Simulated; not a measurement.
**Geometry relaxation of C$_{6}$H$_{15}$GaO (part 1 of 2)**

The run: geometry relaxation of C$_{6}$H$_{15}$GaO. Method and program: RKS PBE0-D4/def2-SVP.

The input holds or restrains some coordinates.

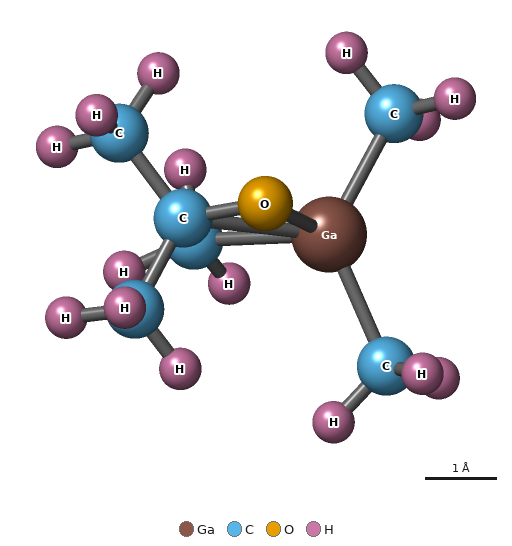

*The starting structure (ball-and-stick view, seen at a tilt). Sticks mark near contacts.*

**Input file**
```yaml
crystal:
  periodic: [false, false, false]
  atoms:
    - {symbol: Ga, position_ang: [-1.196400, -0.170200, -0.054800]}
    - {symbol: C, position_ang: [0.644900, -1.181400, -0.671400]}
    - {symbol: C, position_ang: [-2.091900, 0.751900, -1.639800]}
    - {symbol: C, position_ang: [-2.059200, -1.364000, 1.349400]}
    - {symbol: O, position_ang: [-0.182600, 1.124400, 0.909700]}
    - {symbol: C, position_ang: [0.936200, 0.677600, 0.435200]}
    - {symbol: C, position_ang: [1.574000, 1.512600, -0.649500]}
    - {symbol: C, position_ang: [1.893700, 0.084100, 1.436700]}
    - {symbol: H, position_ang: [0.072500, -1.638100, -1.497700]}
    - {symbol: H, position_ang: [1.609500, -0.955400, -1.117200]}
    - {symbol: H, position_ang: [0.794000, -1.970800, 0.071000]}
    - {symbol: H, position_ang: [-1.391200, 0.969200, -2.450700]}
    - {symbol: H, position_ang: [-2.882600, 0.118500, -2.048300]}
    - {symbol: H, position_ang: [-2.551800, 1.694500, -1.334100]}
    - {symbol: H, position_ang: [-2.483100, -2.264600, 0.900300]}
    - {symbol: H, position_ang: [-1.342400, -1.669300, 2.115100]}
    - {symbol: H, position_ang: [-2.872000, -0.832700, 1.850100]}
    - {symbol: H, position_ang: [1.776800, 2.495600, -0.222800]}
    - {symbol: H, position_ang: [0.873700, 1.644900, -1.473000]}
    - {symbol: H, position_ang: [2.506700, 1.088300, -1.010600]}
    - {symbol: H, position_ang: [2.282900, 0.906900, 2.037900]}
    - {symbol: H, position_ang: [1.361800, -0.594300, 2.100500]}
    - {symbol: H, position_ang: [2.726600, -0.427800, 0.964300]}
basis:
  gaussian: {orbitals: def2-SVP}
hamiltonian: {xc: pbe0, dispersion: d4}
relax: {f_tol: 0.04, max_steps: 150, escape_saddle: false, constraints: [{distance: [0, 4]}, {distance: [1, 5]}, {distance: [0, 1]}]}
```

Machine: 4 CPU threads and a GPU, shared host.

Run as:
```bash
dft run in.yaml --threads 4 --pin off --events-out ev --progress --plain --max-ram 46080MiB --backend cuda --devices 0, --max-vram 37GiB
```

**The program's output**
```
Functional definition: PBE0
  name "PBE0"
  cite "Adamo & Barone, J. Chem. Phys. 110, 6158 (1999) doi:10.1063/1.478522"
  cite "Perdew, Burke & Ernzerhof, Phys. Rev. Lett. 77, 3865 (1996) doi:10.1103/PhysRevLett.77.3865"
  parent pbe
  parameter a = 0.25
  parameter kappa = 0.804
  parameter beta = 0.06672455060314922
  exchange = (1 - a)*pbe_x(kappa = kappa, mu = beta*pi^2/3) + a*exact_x
  correlation = pbe_c(beta = beta)
2285 factors; integrals over basis functions are off by at most 3.0e-4 eV
mean field evaluation 1: about -60844.3016 eV, gradient 8.7e1 eV
mean field evaluation 2: about -60840.0835 eV, gradient 9.6e1 eV
mean field evaluation 4: about -60861.3672 eV, gradient 4.2e0 eV
mean field evaluation 8: about -60861.4378 eV, gradient 2.7e-1 eV
mean field evaluation 16: about -60861.4380 eV, gradient 3.5e-5 eV
mean field -60861.43798385 eV, -2236.6165925423 hartree, gradient 3.5e-5 eV, S^2 0.000000; 0 other end points of the search recorded, 0 dependent functions left out
the calculation of the forces begins
reference -60861.43802026 eV, -2236.6165938802 hartree; 45, 45 occupied and 160, 160 virtual orbitals, 2285 factors
relax step   1: F+E_penalty+E_count = -60861.95624638 eV  Δ(F+E_penalty+E_count) = +0.000e0 eV  max|allowed force component| = 7.802e-1 eV/Å  Δτ_max = 0.0000 Å  (29 SCF iters, accepted)
  distance Ga 0 - O 4 held at 1.906316 Å   reaction = -7.0552e-1 eV/Å
  distance C 1 - C 5 held at 2.182957 Å   reaction = -3.3743e-1 eV/Å
  distance Ga 0 - C 1 held at 2.189316 Å   reaction = -1.8883e-1 eV/Å
these checks for a lower state are left out or cut short: starts, cluster_reference, orbital_swaps, neighbouring_geometries, increment
2285 factors; integrals over basis functions are off by at most 3.1e-4 eV
mean field -60861.54051701 eV, -2236.6203605661 hartree, gradient 2.3e-5 eV, S^2 0.000000; 0 other end points of the search recorded, 0 dependent functions left out
[... from here on the field's lines of each further geometry are left out, up to the last ...]
relax step   2: F+E_penalty+E_count = -60862.06518890 eV  Δ(F+E_penalty+E_count) = -1.089e-1 eV  max|allowed force component| = 3.123e-1 eV/Å  Δτ_max = 0.1436 Å  (30 SCF iters, accepted)
relax step   3: F+E_penalty+E_count = -60862.08505669 eV  Δ(F+E_penalty+E_count) = -1.987e-2 eV  max|allowed force component| = 1.329e-1 eV/Å  Δτ_max = 0.0748 Å  (32 SCF iters, accepted)
relax step   4: F+E_penalty+E_count = -60862.08945144 eV  Δ(F+E_penalty+E_count) = -4.395e-3 eV  max|allowed force component| = 1.090e-1 eV/Å  Δτ_max = 0.0233 Å  (31 SCF iters, accepted)
relax step   5: F+E_penalty+E_count = -60862.09136274 eV  Δ(F+E_penalty+E_count) = -1.911e-3 eV  max|allowed force component| = 6.865e-2 eV/Å  Δτ_max = 0.0363 Å  (31 SCF iters, accepted)
relax step   6: F+E_penalty+E_count = -60862.09061505 eV  Δ(F+E_penalty+E_count) = +7.477e-4 eV  max|allowed force component| = 2.510e-1 eV/Å  Δτ_max = 0.0282 Å  (32 SCF iters, rejected (line search))
relax step   7: F+E_penalty+E_count = -60862.09204449 eV  Δ(F+E_penalty+E_count) = -6.818e-4 eV  max|allowed force component| = 1.497e-2 eV/Å  Δτ_max = 0.0138 Å  (26 SCF iters, accepted)
relax step   8: F+E_penalty+E_count = -60862.09301524 eV  Δ(F+E_penalty+E_count) = -9.707e-4 eV  max|allowed force component| = 6.034e-2 eV/Å  Δτ_max = 0.0576 Å  (30 SCF iters, accepted)
relax step   9: F+E_penalty+E_count = -60862.09356147 eV  Δ(F+E_penalty+E_count) = -5.462e-4 eV  max|allowed force component| = 5.204e-2 eV/Å  Δτ_max = 0.0367 Å  (31 SCF iters, accepted)
relax step  10: F+E_penalty+E_count = -60862.09416361 eV  Δ(F+E_penalty+E_count) = -6.021e-4 eV  max|allowed force component| = 6.153e-2 eV/Å  Δτ_max = 0.0656 Å  (30 SCF iters, accepted)
relax step  11: F+E_penalty+E_count = -60862.09450426 eV  Δ(F+E_penalty+E_count) = -3.406e-4 eV  max|allowed force component| = 4.107e-2 eV/Å  Δτ_max = 0.0285 Å  (31 SCF iters, accepted)
the calculation of the forces begins
reference -60861.56894707 eV, -2236.6214053516 hartree; 45, 45 occupied and 160, 160 virtual orbitals, 2285 factors
relax step  12: F+E_penalty+E_count = -60862.09480372 eV  Δ(F+E_penalty+E_count) = -2.995e-4 eV  max|allowed force component| = 1.824e-2 eV/Å  Δτ_max = 0.0430 Å  (30 SCF iters, accepted)
  distance Ga 0 - O 4 held at 1.906316 Å   reaction = -4.8824e-1 eV/Å
  distance C 1 - C 5 held at 2.182957 Å   reaction = +9.4243e-2 eV/Å
  distance Ga 0 - C 1 held at 2.189316 Å   reaction = -1.0806e-1 eV/Å
2285 factors; integrals over basis functions are off by at most 3.4e-4 eV
mean field evaluation 96: about -60844.6261 eV, gradient 8.7e1 eV
```

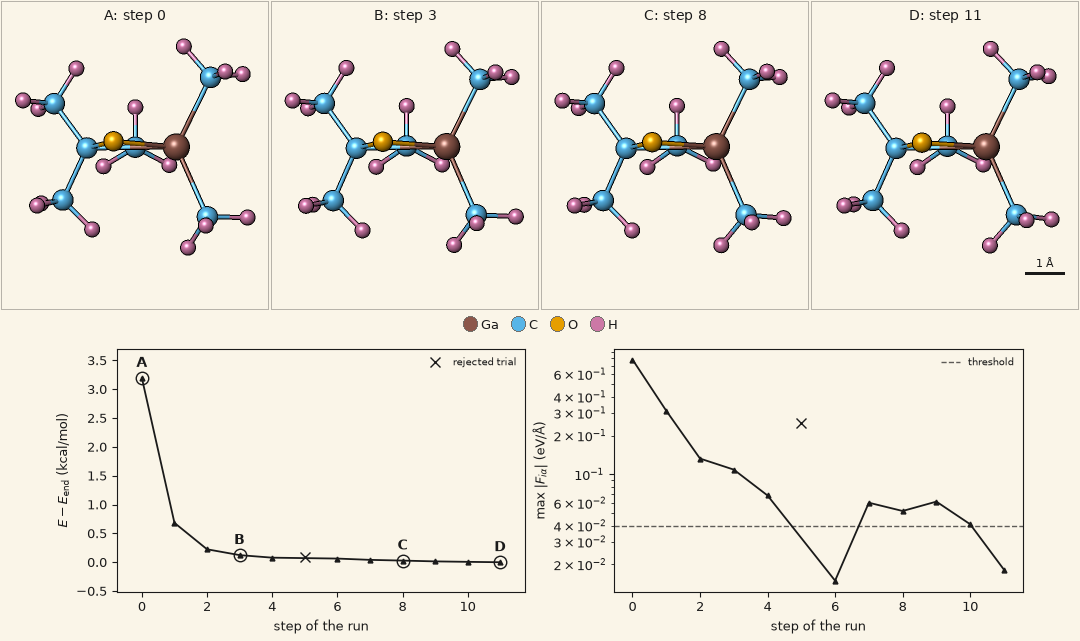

*Frames of the restrained relaxation (ball-and-stick view, seen at a tilt) above the curves, on which the letters mark them (the first geometry is step 0 here and step 1 in the log).*

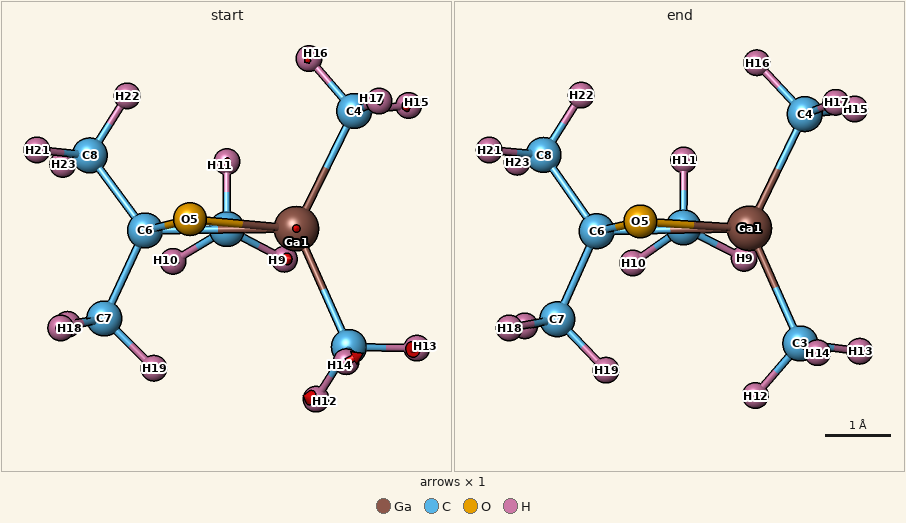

*Before (left) and after (right) the restrained relaxation, at one scale (ball-and-stick view, seen at a tilt). The red arrows give the displacements, at true length.*

The largest move after the best rigid fit is that of H13, 0.36 Å. Largest moves by element: H 0.36 Å, Ga 0.10 Å, C 0.09 Å, O 0.06 Å. Among the contacts that change: Ga1–C3 2.041 → 1.968 Å, Ga1–C6 2.347 → 2.374 Å, C2–H10 1.086 → 1.096 Å, O5–C6 1.295 → 1.301 Å. Among the angles that change: Ga1–C2–H9 88.0° → 82.8°, C2–Ga1–C4 106.3° → 102.2°, C4–Ga1–O5 105.9° → 109.1°. After 11 geometry steps the energy has fallen by 3.20 kcal/mol. The largest force component left free by the constraints goes from 0.78 to 0.018 eV/Å. The line search rejected the trial step at point 5 (counted from 0) and went back. (Atoms are counted from 1 in the order of the input.)

```
mean field -60861.56891113 eV, -2236.6214040308 hartree, gradient 7.7e-6 eV, S^2 0.000000; 1 other end points of the search recorded, 0 dependent functions left out
the calculation of the forces begins
reference -60861.56894707 eV, -2236.6214053516 hartree; 45, 45 occupied and 160, 160 virtual orbitals, 2285 factors
Total energy: -60862.09483966 eV, -2236.6407315479 hartree
Atom 0 at    -1.240128    -0.100050    -0.005772 Å, force    -0.368373    -0.272919    -0.204913 eV/Å
Atom 1 at     0.564920    -1.167965    -0.633837 Å, force     0.105405     0.022175     0.031314 eV/Å
Atom 2 at    -2.062282     0.721335    -1.594434 Å, force    -0.006306     0.007921    -0.011441 eV/Å
Atom 3 at    -2.018299    -1.335337     1.310592 Å, force     0.004636    -0.000077    -0.005170 eV/Å
Atom 4 at    -0.159302     1.180774     0.902712 Å, force     0.277586     0.325676     0.232353 eV/Å
Atom 5 at     0.952826     0.696331     0.433510 Å, force    -0.034989    -0.067779    -0.055354 eV/Å
Atom 6 at     1.593960     1.486675    -0.679485 Å, force     0.009786     0.007945    -0.003484 eV/Å
Atom 7 at     1.882978     0.076794     1.440564 Å, force     0.005131    -0.014676    -0.000673 eV/Å
Atom 8 at    -0.106491    -1.549558    -1.429139 Å, force     0.000245     0.004254     0.004421 eV/Å
Atom 9 at     1.508009    -0.972402    -1.157153 Å, force    -0.000961    -0.000025     0.004121 eV/Å
Atom 10 at     0.719014    -1.970230     0.100340 Å, force     0.002567    -0.004398    -0.005652 eV/Å
Atom 11 at    -1.313370     1.202065    -2.242810 Å, force    -0.011315    -0.007037     0.011378 eV/Å
Atom 12 at    -2.597394    -0.032020    -2.194957 Å, force     0.007334     0.010032     0.007810 eV/Å
Atom 13 at    -2.790193     1.491745    -1.294170 Å, force     0.009061    -0.011435    -0.005611 eV/Å
Atom 14 at    -2.339230    -2.273346     0.831009 Å, force    -0.000519    -0.000804    -0.000379 eV/Å
Atom 15 at    -1.285807    -1.580225     2.094121 Å, force     0.001509    -0.001412     0.002898 eV/Å
Atom 16 at    -2.897447    -0.884662     1.796413 Å, force    -0.001328     0.001036     0.000978 eV/Å
Atom 17 at     1.879530     2.459249    -0.244206 Å, force     0.000965     0.001691     0.000550 eV/Å
Atom 18 at     0.874224     1.685046    -1.483895 Å, force     0.000859     0.000107    -0.000228 eV/Å
Atom 19 at     2.491955     1.006205    -1.089324 Å, force     0.000766     0.000705    -0.001121 eV/Å
Atom 20 at     2.295045     0.908410     2.037925 Å, force    -0.002444     0.000672    -0.002830 eV/Å
Atom 21 at     1.330695    -0.581302     2.123287 Å, force    -0.000043    -0.000804     0.000375 eV/Å
Atom 22 at     2.716888    -0.467630     0.979008 Å, force     0.000429    -0.000850     0.000657 eV/Å
Dipole moment:     0.462787    -0.096618    -0.132210 e Å
```

**Trajectory as extended XYZ (Å, eV, eV/Å), 12 frames, from step=1 to step=12**
```
23
Properties=species:S:1:pos:R:3:forces:R:3 step=1 energy=-60861.95625
Ga   -1.1964   -0.1702   -0.0548   -1.2021  -0.3592  -0.2953
C     0.6449   -1.1814   -0.6714   -0.3148  -0.2001   0.2670
C    -2.0919    0.7519   -1.6398    0.4930  -0.5593   0.6946
C    -2.0592   -1.3640    1.3494    0.4556   0.4632  -0.7802
O    -0.1826    1.1244    0.9097    0.2337   0.2470   0.1676
C     0.9362    0.6776    0.4352    0.5528   0.5383   0.2872
C     1.5740    1.5126   -0.6495   -0.3610  -0.3549   0.0299
C     1.8937    0.0841    1.4367   -0.4365  -0.1688  -0.2987
H     0.0725   -1.6381   -1.4977   -0.1899   0.1182  -0.1270
H     1.6095   -0.9554   -1.1172    0.2752   0.1854  -0.1577
H     0.7940   -1.9708    0.0710    0.0422  -0.1154   0.1771
H    -1.3912    0.9692   -2.4507    0.2273   0.0260  -0.1458
H    -2.8826    0.1185   -2.0483   -0.2101  -0.2240  -0.1042
H    -2.5518    1.6945   -1.3341   -0.0677   0.2332   0.2061
H    -2.4831   -2.2646    0.9003   -0.0984  -0.2671  -0.1654
H    -1.3424   -1.6693    2.1151    0.2595  -0.0338   0.1374
H    -2.8720   -0.8327    1.8501   -0.1921   0.2443   0.0687
H     1.7768    2.4956   -0.2228    0.0349   0.3372   0.2184
H     0.8737    1.6449   -1.4730   -0.1374   0.1104  -0.2875
H     2.5067    1.0883   -1.0106    0.3237  -0.1581  -0.1868
H     2.2829    0.9069    2.0379    0.0971   0.3535   0.1862
H     1.3618   -0.5943    2.1005   -0.1215  -0.2191   0.2531
H     2.7266   -0.4278    0.9643    0.3366  -0.1971  -0.1445
23
Properties=species:S:1:pos:R:3:forces:R:3 step=2 energy=-60862.06519
Ga   -1.2198   -0.1355   -0.0254   -0.5592  -0.5058  -0.2608
C     0.6187   -1.1694   -0.6120   -0.1688  -0.0988  -0.2644
C    -2.0621    0.7151   -1.6145    0.2233  -0.1631   0.2802
C    -2.0384   -1.3610    1.3048    0.1770   0.2702  -0.2223
O    -0.1787    1.1526    0.9185    0.2579   0.4808   0.2829
C     0.9450    0.7107    0.4482    0.0695  -0.3684  -0.0608
C     1.5601    1.5111   -0.6775   -0.0541  -0.0986   0.2004
C     1.8832    0.0699    1.4397   -0.0775   0.2409  -0.0790
H    -0.0145   -1.5330   -1.4527    0.1281   0.0167   0.0819
H     1.5732   -0.9215   -1.0868    0.0218  -0.0516  -0.0714
H     0.7742   -2.0091    0.0824   -0.0518   0.1254   0.0350
H    -1.3237    0.9455   -2.3970   -0.0080   0.0291  -0.0132
H    -2.8355    0.0664   -2.0511   -0.0169  -0.0207  -0.0077
H    -2.5361    1.6539   -1.2958   -0.0493   0.0740  -0.0428
H    -2.4513   -2.2694    0.8440   -0.0036  -0.0244  -0.0498
H    -1.2962   -1.6522    2.0609    0.0056  -0.0204   0.0445
H    -2.8552   -0.8253    1.8085   -0.0700  -0.0260   0.0835
H     1.7937    2.4996   -0.2560    0.0361   0.1125   0.0244
H     0.8408    1.6591   -1.4911   -0.0414   0.0159  -0.0313
H     2.4812    1.0636   -1.0665    0.0625  -0.0200  -0.0362
H     2.2860    0.8910    2.0504    0.0843   0.0838   0.1151
H     1.3382   -0.6074    2.1060   -0.0447  -0.0194   0.0251
H     2.7174   -0.4547    0.9634    0.0792  -0.0321  -0.0332
23
Properties=species:S:1:pos:R:3:forces:R:3 step=3 energy=-60862.08506
Ga   -1.2332   -0.1338   -0.0224   -0.3527  -0.3308  -0.2662
C     0.5936   -1.1684   -0.6432    0.0554  -0.1480   0.0464
C    -2.0551    0.7128   -1.5992    0.0387  -0.0017   0.0451
C    -2.0351   -1.3574    1.2907    0.0550   0.0639  -0.0191
O    -0.1751    1.1459    0.9140    0.2006   0.3772   0.3068
C     0.9458    0.6902    0.4462    0.0974  -0.0199  -0.1223
C     1.5660    1.4963   -0.6718    0.0050  -0.0155   0.0693
C     1.8929    0.0917    1.4553   -0.0643  -0.0081  -0.0993
H    -0.0557   -1.5617   -1.4577    0.0734   0.0611   0.1329
H     1.5431   -0.9510   -1.1485   -0.0324  -0.0161   0.0279
H     0.7507   -1.9726    0.0934   -0.0007   0.0515  -0.1074
H    -1.3087    0.9594   -2.3710   -0.0446   0.0113   0.0193
H    -2.8141    0.0544   -2.0511    0.0159   0.0298  -0.0052
H    -2.5486    1.6460   -1.2850   -0.0204  -0.0006  -0.0681
H    -2.4415   -2.2623    0.8128    0.0041   0.0110   0.0103
H    -1.2863   -1.6576    2.0393   -0.0429  -0.0171   0.0107
H    -2.8567   -0.8401    1.8114    0.0034  -0.0587   0.0215
H     1.8046    2.4837   -0.2416    0.0158   0.0025  -0.0119
H     0.8471    1.6562   -1.4863    0.0098   0.0007   0.0199
H     2.4876    1.0477   -1.0663   -0.0112   0.0128  -0.0039
H     2.2856    0.9338    2.0517   -0.0114  -0.0114  -0.0122
H     1.3548   -0.5794    2.1370    0.0025   0.0055   0.0021
H     2.7381   -0.4338    0.9925    0.0036   0.0007   0.0037
```

The PBE0-D4/def2-SVP run behind this (23 atoms in its input) took 18 s on one NVIDIA H100 GPU, with 4 threads of AMD EPYC 7R13. The machine and GPU were shared, and the program was a development build.
